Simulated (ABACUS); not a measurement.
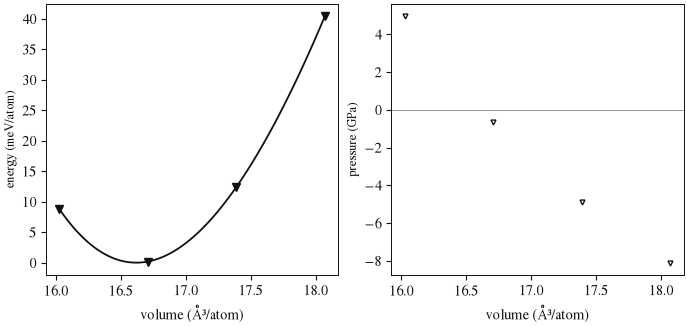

Figure. Energy and pressure against volume for Ag, space group Fm-3m (No. 225).

A third-order Birch–Murnaghan fit gives V0 = 16.62 Å³/atom, B0 = 123 GPa and B′ = 5.7. The energy is 8.80 meV/atom at volume 16.03 Å³/atom and 40.46 meV/atom at 18.07 Å³/atom; the lowest computed point is at volume 16.71 Å³/atom (0.18 meV/atom). The pressure falls from 4.97 GPa at volume 16.03 Å³/atom to −8.10 GPa at 18.07 Å³/atom, and changes sign near 16.63 Å³/atom.

How it was computed, with ABACUS 3.10.1: DFT in plane waves or numerical atomic orbitals with pseudopotentials, no spin polarisation; energies at scaled volumes of the given cell, shape and fractions fixed, counted from the fit's minimum, third-order Birch-Murnaghan fit. Level: PBEsol.

k mesh 9×9×9; occupations Fermi–Dirac; smearing width 0.05 eV; potentials SPMS ONCV 1.0 PBE; wave cutoff 1116 eV; density cutoff 4463 eV; program settings basis pw.

Cell as given: a = 2.889 Å, b = 2.889 Å, c = 2.889 Å, α = 60.00°, β = 60.00°, γ = 60.00°; 1 atom.

Input file:
```
INPUT_PARAMETERS
suffix              Ag
calculation         scf
basis_type          pw
pseudo_dir          ./
symmetry            1
dft_functional      pbesol
ecutwfc             82
pseudo_rcut         10
nspin               1
nbands              14
ks_solver           dav
smearing_method     fd
smearing_sigma      0.00367493
scf_thr             1e-08
scf_nmax            100
mixing_type         broyden
mixing_beta         0.7
cal_force           1
cal_stress          1
kpar                4
```

Run as:
```bash
OMP_NUM_THREADS=1 mpirun -np 4 abacus > log
```

Cost: 5 timed runs behind this (PBEsol equation of state) took 2.8 to 15 s of wall time each (median 3.2 s), on 4 MPI ranks of Intel Xeon Platinum 8259CL (Skylake/Cascade Lake). The hosts were shared, so the times are rough.
